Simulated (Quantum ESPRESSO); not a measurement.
Run report: Ca₃S, fields calculation

The run: fields calculation of Ca₃S (Immm, 4 atoms in the cell). Method and program: Kohn-Sham DFT of a periodic cell, PBE with D3, SG15 PBE 1.2, no spin polarisation (Quantum ESPRESSO 7.5).

The structure was made by swapping elements on the sites of another compound; it need not be a known phase.

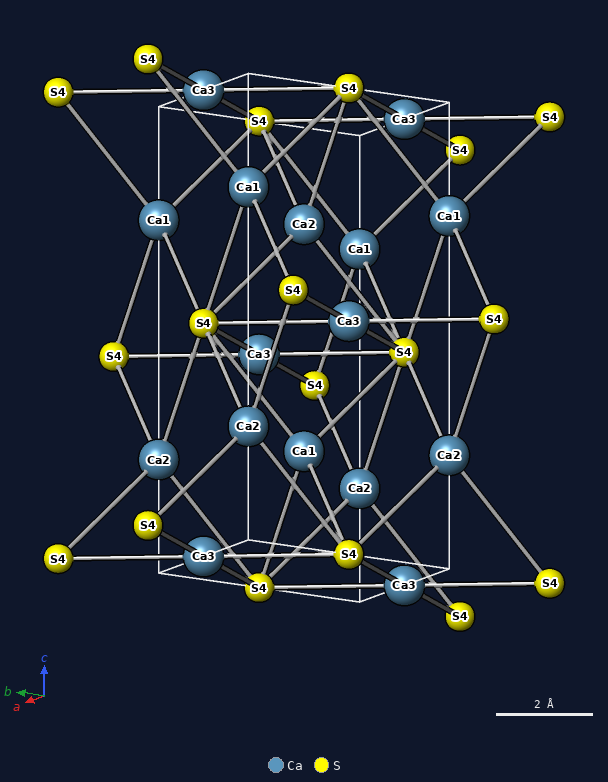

Fig. 1: The input geometry (ball-and-stick view of the cell 2 times as large as that of the calculation, set on its symmetry axes, seen at an oblique angle; bonded neighbours outside the cell are drawn too; atoms are numbered from 1 in the order of the input). An atom can appear more than once, as a periodic image.

## The input
```
&CONTROL
  calculation = 'scf'
  prefix = 'pwscf'
  outdir = './tmp'
  pseudo_dir = './pseudo'
  tprnfor = .true.
  tstress = .true.
  disk_io = 'low'
/
&SYSTEM
  ibrav = 0
  nat = 4
  ntyp = 2
  ecutwfc = 68
  nbnd = 26
  occupations = 'smearing'
  smearing = 'fd'
  degauss = 0.00367493
  vdw_corr = 'grimme-d3'
  dftd3_version = 3
/
&ELECTRONS
  conv_thr = 8d-10
  electron_maxstep = 120
  mixing_beta = 0.5
/
ATOMIC_SPECIES
Ca    40.0780 Ca_ONCV_PBE-1.2.upf
S     32.0600 S_ONCV_PBE-1.2.upf
CELL_PARAMETERS angstrom
  -1.7724785900    2.4757252600    5.0119744800
   1.7724785900   -2.4757252600    5.0119744800
   1.7724785900    2.4757252600   -5.0119744800
ATOMIC_POSITIONS crystal
Ca     0.7565909000    0.7565909000    0.0000000000
Ca     0.2434091000    0.2434091000    0.0000000000
Ca     0.0000000000    0.5000000000    0.5000000000
S      0.5000000000    0.0000000000    0.5000000000
K_POINTS automatic
9 9 9 0 0 0
```

## File pp_density.in
```
&INPUTPP
  prefix = 'pwscf'
  outdir = './tmp'
  filplot = 'density.dat'
  plot_num = 0
/
&PLOT
  nfile = 1
  filepp(1) = 'density.dat'
  iflag = 3
  output_format = 6
  fileout = 'density.cube'
/
```

## File pp_potential.in
```
&INPUTPP
  prefix = 'pwscf'
  outdir = './tmp'
  filplot = 'potential.dat'
  plot_num = 11
/
&PLOT
  nfile = 1
  filepp(1) = 'potential.dat'
  iflag = 3
  output_format = 6
  fileout = 'potential.cube'
/
```

## File pp_elf.in
```
&INPUTPP
  prefix = 'pwscf'
  outdir = './tmp'
  filplot = 'elf.dat'
  plot_num = 8
/
&PLOT
  nfile = 1
  filepp(1) = 'elf.dat'
  iflag = 3
  output_format = 6
  fileout = 'elf.cube'
/
```

## File pp_potential_ks.in
```
&INPUTPP
  prefix = 'pwscf'
  outdir = './tmp'
  filplot = 'potential_ks.dat'
  plot_num = 1
/
&PLOT
  nfile = 1
  filepp(1) = 'potential_ks.dat'
  iflag = 3
  output_format = 6
  fileout = 'potential_ks.cube'
/
```

Machine: 1 thread of Intel Xeon @ 2.50GHz (Skylake/Cascade Lake), 16 GiB of memory available, shared host.

Run as:
```bash
OMP_NUM_THREADS=1 pw.x -in pw.in > pw.out
OMP_NUM_THREADS=1 pp.x -in pp_density.in > pp_density.out
OMP_NUM_THREADS=1 pp.x -in pp_potential.in > pp_potential.out
OMP_NUM_THREADS=1 pp.x -in pp_elf.in > pp_elf.out
OMP_NUM_THREADS=1 pp.x -in pp_potential_ks.in > pp_potential_ks.out
```

## The program's output
```
This program is part of the open-source Quantum ESPRESSO suite
     for quantum simulation of materials; please cite
         "P. Giannozzi et al., J. Phys.:Condens. Matter 21 395502 (2009);
         "P. Giannozzi et al., J. Phys.:Condens. Matter 29 465901 (2017);
         "P. Giannozzi et al., J. Chem. Phys. 152 154105 (2020);
          URL
     in publications or presentations arising from this work. More details at

     Message from routine setup:
     using ibrav=0 with symmetry is DISCOURAGED, use correct ibrav instead

     G-vector sticks info
     --------------------
     sticks:   dense  smooth     PW     G-vecs:    dense   smooth      PW
     Sum        2363    2363    731                44989    44989    7675

     Using Slab Decomposition

     bravais-lattice index     =            0
     lattice parameter (alat)  =      11.0820  a.u.
     unit-cell volume          =     593.6752 (a.u.)^3
     number of atoms/cell      =            4
     number of atomic types    =            2
     number of electrons       =        36.00
     number of Kohn-Sham states=           26
     kinetic-energy cutoff     =      68.0000  Ry
     charge density cutoff     =     272.0000  Ry
     scf convergence threshold =      8.0E-10
     mixing beta               =       0.5000
     number of iterations used =            8  plain     mixing
     Exchange-correlation= PBE
                           (   1   4   3   4   0   0   0)

     celldm(1)=  11.082045  celldm(2)=   0.000000  celldm(3)=   0.000000
     celldm(4)=   0.000000  celldm(5)=   0.000000  celldm(6)=   0.000000

     crystal axes: (cart. coord. in units of alat)
               a(1) = (  -0.302246   0.422164   0.854649 )
               a(2) = (   0.302246  -0.422164   0.854649 )
               a(3) = (   0.302246   0.422164  -0.854649 )

     reciprocal axes: (cart. coord. in units 2 pi/alat)
               b(1) = (  0.000000  1.184373  0.585035 )
               b(2) = (  1.654284 -0.000000  0.585035 )
               b(3) = (  1.654284  1.184373  0.000000 )

     PseudoPot. # 1 for Ca read from file:
     Ca_ONCV_PBE-1.2.upf
     Pseudo is Norm-conserving, Zval = 10.0
     Generated using ONCVPSP code by D. R. Hamann
     Using radial grid of  602 points,  6 beta functions with:
                l(1) =   0
                l(2) =   0
                l(3) =   1
                l(4) =   1
                l(5) =   2
                l(6) =   2

     PseudoPot. # 2 for S  read from file:
     S_ONCV_PBE-1.2.upf
     Pseudo is Norm-conserving, Zval =  6.0
     Generated using ONCVPSP code by D. R. Hamann
     Using radial grid of  602 points,  4 beta functions with:
                l(1) =   0
                l(2) =   0
                l(3) =   1
                l(4) =   1

     atomic species   valence    mass     pseudopotential
     Ca               10.00    40.07800     Ca( 1.00)
     S                 6.00    32.06000     S ( 1.00)

      8 Sym. Ops., with inversion, found

   Cartesian axes

     site n.     atom                  positions (alat units)
         1        Ca     tau(   1) = (   0.0000000  -0.0000000   1.2932394  )
         2        Ca     tau(   2) = (   0.0000000  -0.0000000   0.4160587  )
         3        Ca     tau(   3) = (   0.3022456   0.0000000   0.0000000  )
         4        S      tau(   4) = (   0.0000000   0.4221642   0.0000000  )

     --------------------------------------------
     DFT-D3 Dispersion Correction (3-body terms):
     --------------------------------------------
       Reference C6 values for interpolation:

         atom   Coordination number   C6
         S          0.000           268.01
         S          0.995           261.99
         S          1.990           251.62
         Ca         0.000          4705.37
         Ca         0.983          3050.38
         Ca         1.935           686.67

       Values used:

         atom   Coordination number  R0_AB[au]  C6      C8
         Ca        12.867            3.877    686.67 103151.01
         Ca        12.867            3.877    686.67 103151.01
         Ca        13.793            3.877    686.67 103151.01
         S          8.625            3.128    251.62  12327.25

         Molecular C6 ( Ry / a.u.^6 ) =      8848.31

     number of k points=   125  Fermi-Dirac smearing, width (Ry)=  0.0037

     Number of k-points >= 100: set verbosity='high' to print them.

     Dense  grid:    44989 G-vectors     FFT dimensions: (  60,  60,  60)

     Initial potential from superposition of free atoms

     starting charge      35.3779, renormalised to      36.0000
     Starting wfcs are random

     Self-consistent Calculation

     iteration #  1     ecut=    68.00 Ry     beta= 0.50
     Davidson diagonalization with overlap
     ethr =  1.00E-02,  avg # of iterations =  9.2

     Threshold (ethr) on eigenvalues was too large:
     Diagonalizing with lowered threshold

     Davidson diagonalization with overlap
     ethr =  2.36E-04,  avg # of iterations =  7.3

     total energy              =    -241.75905318 Ry
     estimated scf accuracy    <       0.07350651 Ry

     iteration #  2     ecut=    68.00 Ry     beta= 0.50
     Davidson diagonalization with overlap
     ethr =  2.04E-04,  avg # of iterations =  2.5

     total energy              =    -241.76784167 Ry
     estimated scf accuracy    <       0.00976481 Ry

     iteration #  3     ecut=    68.00 Ry     beta= 0.50
     Davidson diagonalization with overlap
     c_bands:  1 eigenvalues not converged
     ethr =  2.71E-05,  avg # of iterations =  7.1

     total energy              =    -241.77008215 Ry
     estimated scf accuracy    <       0.00265634 Ry

     iteration #  4     ecut=    68.00 Ry     beta= 0.50
     Davidson diagonalization with overlap
     ethr =  7.38E-06,  avg # of iterations =  5.7

     total energy              =    -241.77054321 Ry
     estimated scf accuracy    <       0.00030462 Ry

     iteration #  5     ecut=    68.00 Ry     beta= 0.50
     Davidson diagonalization with overlap
     c_bands:  1 eigenvalues not converged
     c_bands:  1 eigenvalues not converged
     ethr =  8.46E-07,  avg # of iterations =  5.4

     total energy              =    -241.77062549 Ry
     estimated scf accuracy    <       0.00005529 Ry

     iteration #  6     ecut=    68.00 Ry     beta= 0.50
     Davidson diagonalization with overlap
     c_bands:  1 eigenvalues not converged
     ethr =  1.54E-07,  avg # of iterations =  2.9

     total energy              =    -241.77063439 Ry
     estimated scf accuracy    <       0.00000171 Ry

     iteration #  7     ecut=    68.00 Ry     beta= 0.50
     Davidson diagonalization with overlap
     ethr =  4.74E-09,  avg # of iterations =  4.8

     total energy              =    -241.77063557 Ry
     estimated scf accuracy    <       0.00000019 Ry

     iteration #  8     ecut=    68.00 Ry     beta= 0.50
     Davidson diagonalization with overlap
     ethr =  5.34E-10,  avg # of iterations =  3.2

     total energy              =    -241.77063562 Ry
     estimated scf accuracy    <          6.7E-09 Ry

     iteration #  9     ecut=    68.00 Ry     beta= 0.50
     Davidson diagonalization with overlap
     ethr =  1.86E-11,  avg # of iterations =  5.3

     total energy              =    -241.77063562 Ry
     estimated scf accuracy    <          8.1E-10 Ry

     iteration # 10     ecut=    68.00 Ry     beta= 0.50
     Davidson diagonalization with overlap
     ethr =  2.26E-12,  avg # of iterations =  3.8

     End of self-consistent calculation

     Number of k-points >= 100: set verbosity='high' to print the bands.

     the Fermi energy is    10.1930 ev

!    total energy              =    -241.77063562 Ry
     estimated scf accuracy    <          1.1E-10 Ry
     smearing contrib. (-TS)   =      -0.00184567 Ry
     internal energy E=F+TS    =    -241.76878995 Ry

     The total energy is F=E-TS. E is the sum of the following terms:
     one-electron contribution =     -74.74313416 Ry
     hartree contribution      =      48.23981887 Ry
     xc contribution           =     -35.66815209 Ry
     ewald contribution        =    -179.53346304 Ry
     DFT-D3 Dispersion         =      -0.06385953 Ry

     convergence has been achieved in  10 iterations

     Forces acting on atoms (cartesian axes, Ry/au):

     atom    1 type  1   force =    -0.00000000   -0.00000000   -0.06893038
     atom    2 type  1   force =     0.00000000   -0.00000000    0.06893038
     atom    3 type  1   force =     0.00000000    0.00000000    0.00000000
     atom    4 type  2   force =     0.00000000    0.00000000    0.00000000

     Total force =     0.097482     Total SCF correction =     0.000032

     Computing stress (Cartesian axis) and pressure

          total   stress  (Ry/bohr**3)                   (kbar)     P=      111.49
   0.00120162  -0.00000000   0.00000000          176.76       -0.00        0.00
  -0.00000000   0.00025530  -0.00000000           -0.00       37.56       -0.00
   0.00000000   0.00000000   0.00081673            0.00        0.00      120.15

=------------------------------------------------------------------------------=
   JOB DONE.
=------------------------------------------------------------------------------=
```

## File pp_density.out
```
This program is part of the open-source Quantum ESPRESSO suite
     for quantum simulation of materials; please cite
         "P. Giannozzi et al., J. Phys.:Condens. Matter 21 395502 (2009);
         "P. Giannozzi et al., J. Phys.:Condens. Matter 29 465901 (2017);
         "P. Giannozzi et al., J. Chem. Phys. 152 154105 (2020);
          URL
     in publications or presentations arising from this work. More details at

     ./tmp/pwscf.save/

     IMPORTANT: XC functional enforced from input :
     Exchange-correlation= PBE
                           (   1   4   3   4   0   0   0)
     Any further DFT definition will be discarded
     Please, verify this is what you really want

     G-vector sticks info
     --------------------
     sticks:   dense  smooth     PW     G-vecs:    dense   smooth      PW
     Sum        2363    2363    731                44989    44989    7675

     Using Slab Decomposition

     Calling punch_plot, plot_num =   0
     Writing data to file  density.dat
     Reading data from file  density.dat

     Writing data to be plotted to file density.cube
     Plot Type: 3D                     Output format: Gaussian cube

=------------------------------------------------------------------------------=
   JOB DONE.
=------------------------------------------------------------------------------=
```

## File pp_potential.out
```
This program is part of the open-source Quantum ESPRESSO suite
     for quantum simulation of materials; please cite
         "P. Giannozzi et al., J. Phys.:Condens. Matter 21 395502 (2009);
         "P. Giannozzi et al., J. Phys.:Condens. Matter 29 465901 (2017);
         "P. Giannozzi et al., J. Chem. Phys. 152 154105 (2020);
          URL
     in publications or presentations arising from this work. More details at

     ./tmp/pwscf.save/

     IMPORTANT: XC functional enforced from input :
     Exchange-correlation= PBE
                           (   1   4   3   4   0   0   0)
     Any further DFT definition will be discarded
     Please, verify this is what you really want

     G-vector sticks info
     --------------------
     sticks:   dense  smooth     PW     G-vecs:    dense   smooth      PW
     Sum        2363    2363    731                44989    44989    7675

     Using Slab Decomposition

     Calling punch_plot, plot_num =  11
     Writing data to file  potential.dat
     Reading data from file  potential.dat

     Writing data to be plotted to file potential.cube
     Plot Type: 3D                     Output format: Gaussian cube

=------------------------------------------------------------------------------=
   JOB DONE.
=------------------------------------------------------------------------------=
```

## File pp_elf.out
```
This program is part of the open-source Quantum ESPRESSO suite
     for quantum simulation of materials; please cite
         "P. Giannozzi et al., J. Phys.:Condens. Matter 21 395502 (2009);
         "P. Giannozzi et al., J. Phys.:Condens. Matter 29 465901 (2017);
         "P. Giannozzi et al., J. Chem. Phys. 152 154105 (2020);
          URL
     in publications or presentations arising from this work. More details at

     ./tmp/pwscf.save/

     IMPORTANT: XC functional enforced from input :
     Exchange-correlation= PBE
                           (   1   4   3   4   0   0   0)
     Any further DFT definition will be discarded
     Please, verify this is what you really want

     G-vector sticks info
     --------------------
     sticks:   dense  smooth     PW     G-vecs:    dense   smooth      PW
     Sum        2363    2363    731                44989    44989    7675

     Using Slab Decomposition

     Calling punch_plot, plot_num =   8
     Message from routine do_elf_kin:
     elf/kin + US not fully implemented
     Writing data to file  elf.dat
     Reading data from file  elf.dat

     Writing data to be plotted to file elf.cube
     Plot Type: 3D                     Output format: Gaussian cube

=------------------------------------------------------------------------------=
   JOB DONE.
=------------------------------------------------------------------------------=
```

## File pp_potential_ks.out
```
This program is part of the open-source Quantum ESPRESSO suite
     for quantum simulation of materials; please cite
         "P. Giannozzi et al., J. Phys.:Condens. Matter 21 395502 (2009);
         "P. Giannozzi et al., J. Phys.:Condens. Matter 29 465901 (2017);
         "P. Giannozzi et al., J. Chem. Phys. 152 154105 (2020);
          URL
     in publications or presentations arising from this work. More details at

     ./tmp/pwscf.save/

     IMPORTANT: XC functional enforced from input :
     Exchange-correlation= PBE
                           (   1   4   3   4   0   0   0)
     Any further DFT definition will be discarded
     Please, verify this is what you really want

     G-vector sticks info
     --------------------
     sticks:   dense  smooth     PW     G-vecs:    dense   smooth      PW
     Sum        2363    2363    731                44989    44989    7675

     Using Slab Decomposition

     Calling punch_plot, plot_num =   1
     Writing data to file  potential_ks.dat
     Reading data from file  potential_ks.dat

     Writing data to be plotted to file potential_ks.cube
     Plot Type: 3D                     Output format: Gaussian cube

=------------------------------------------------------------------------------=
   JOB DONE.
=------------------------------------------------------------------------------=
```

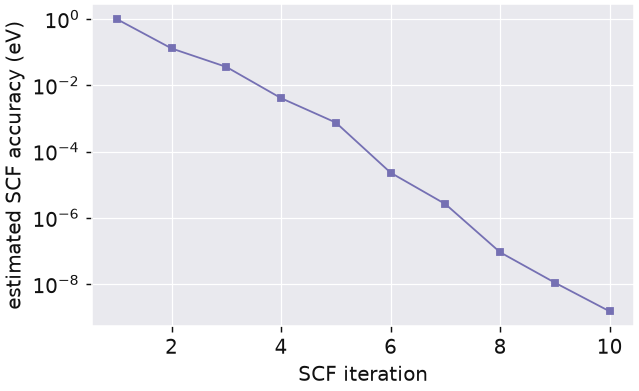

Fig. 2: Convergence of the self-consistent field: estimated SCF accuracy against the iteration. The field takes 10 iterations in all.

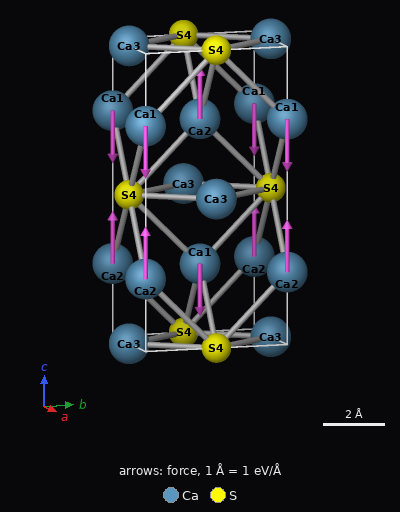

Fig. 3: Forces on the atoms as pink arrows (ball-and-stick view of the cell 2 times as large as that of the calculation, set on its symmetry axes, seen slightly off an axis; atoms are numbered from 1 in the order of the input). The largest act on Ca1, Ca2 (1.77 eV/Å). The geometry is not a stationary point of this energy.

## Key numbers

| quantity | value |
| --- | --- |
| outcome | converged |
| space group (tolerance 0.01 Å) | Immm (71) |
| electrons treated | 36 |
| free energy | −3289.4571 eV |
| Fermi energy | 10.193 eV |
| gap on the k-point mesh | none (metallic) |
| pressure | 11.15 GPa |
| largest force (length of the vector) | 1.772 eV/Å |
| wall time | 10 min |
| peak memory | 0.38 GiB |
